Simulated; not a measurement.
# Which axis? Three views of CdSnAs₂

CdSnAs₂, tetragonal, space group I4̄2d (No. 122), a = 6.039 Å and c = 11.868 Å. This is the relaxed structure, by PBEsol with D3(BJ) dispersion.

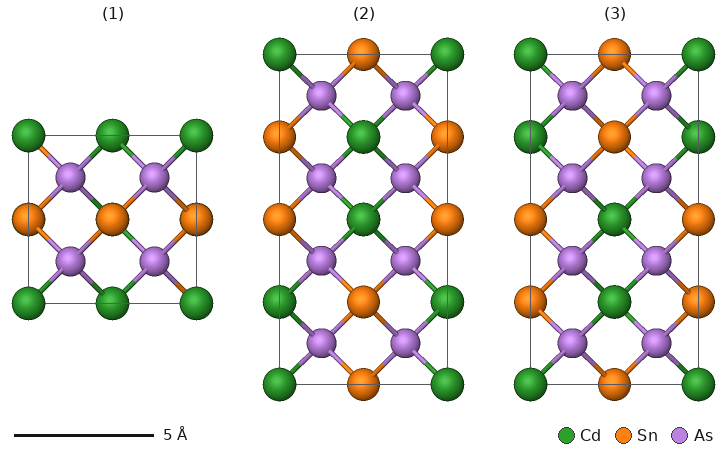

## Questions

1. Which panel looks down c?

## Answers

1. Panel (1). Down c the outline of a tetragonal cell is a square, 6.04 Å on a side. The other two show rectangles of 6.04 by 11.87 Å.

Atoms that lie behind one another merge in such a view: the 31 balls drawn show at 23 places down a, 23 places down b and 13 places down c.

The structure is taken as given: this run doesn't tell whether it is the form that the compound takes at room conditions.

The run (cell relaxation, PBEsol+D3(BJ), CdSnAs2, 8 atoms, k-mesh 8×8×8, cutoff 420 eV) took 2.8 min on 4 threads of Arm Neoverse V1, shared host.
